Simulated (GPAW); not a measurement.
HfS2 (P-3m1), S K edge of atom 2, with 3 Hf at 2.54 Å (pyramidal, site symmetry 3m). Method: GPAW, LDA, full core hole (charged cell), 9-atom cell with 6.3 Å between holes, 5×5×5 k points, dipole transitions, Gaussian full width 0.9 eV up to 4 eV, rising linearly to 3.5 eV at 25 eV, without spin-orbit coupling.

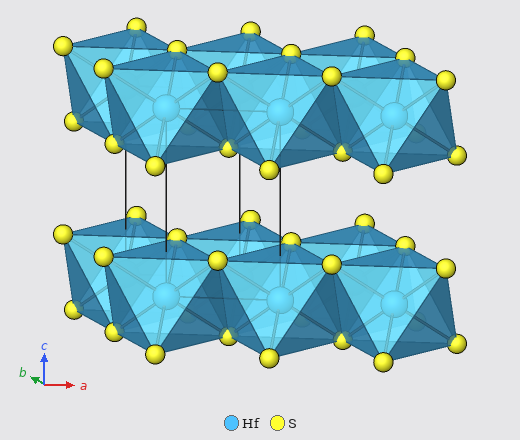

The structure (hafnium blue, sulfur yellow). 2×1×1 cells are drawn. Some periodic images of atoms are drawn too.

```xyz
3
Lattice="3.6397 0.0000 0.0000 -1.8198 3.1520 0.0000 0.0000 0.0000 6.0556" Properties=species:S:1:pos:R:3 pbc="T T T"
Hf    0.0000    0.0000    0.0000
S     0.0000    2.1014    1.4294
S     1.8198    1.0507    4.6262
```

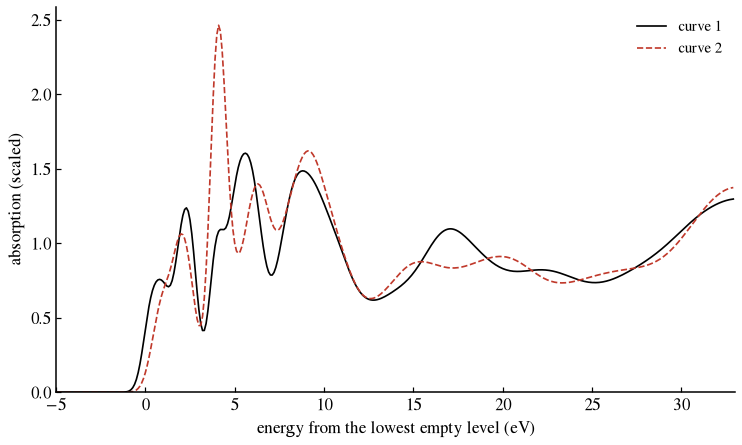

Energy from the lowest empty level; a common scale on which the isotropic spectrum has a mean of 1 over the first 20 eV.

Question: The curves are for the electric vector along different Cartesian axes of the cell as given, averaged over the symmetry-equivalent atoms. Which is which?

Curve 1: along z (c), main maxima 0.8 eV (0.76), 2.3 eV (1.24), 5.6 eV (1.60) and 8.8 eV (1.49). Curve 2: along x (⊥ c) (the other in-plane axis gives the same curve within 3 %), main maxima 2.0 eV (1.06), 4.1 eV (2.46), 6.3 eV (1.40) and 9.1 eV (1.62). A K edge sees empty p states; the first features are S p mixed into the empty d states of the Hf neighbours, and the broad ones above probably into the cations' higher empty bands. Each direction probes the empty orbitals that point along it. The holes are only 6.3 Å apart, so the shape is probably not converged with cell size; no larger cell was run here. The mesh is coarse (0.24 Å⁻¹ between points), so small maxima may be mesh ripples.

Wall times of the underlying runs (GPAW, LDA, HfS2, cutoff 430 eV), all on 4 MPI ranks of Intel Xeon Platinum 8375C at 2.90GHz (Ice Lake), shared host:

| run | atoms | k-mesh | spectrum's k-mesh | empty bands | core hole | wall time |
| --- | --- | --- | --- | --- | --- | --- |
| SCF | 3 | 8×8×4 | – | – | – | 7.5 s |
| core-level spectrum | 9 | 4×4×4 | 5×5×5 | 142 | FCH | 2.9 min |

[Banner, clock and machine lines of the logs are left out without a mark of their own.]

[Logs are printed without paths, hosts, clocks, repeated set-up lines and the standing remarks that a program may print on its own settings, such as how far it seeks lower states.]

[Hosts, paths, dates, database ids (printed as entryN), source tags and the programs' standing remarks are cut or masked in the printed files.]

[Lists of maxima count a maximum above −3 eV only where it reaches 4 % of the highest in the window and stands out from its surroundings by 2 % of it (1.5 % where it reaches 55 %); shoulders and weaker maxima are passed over, and of the rest the first, up to two pre-edge ones and the few strongest are named.]
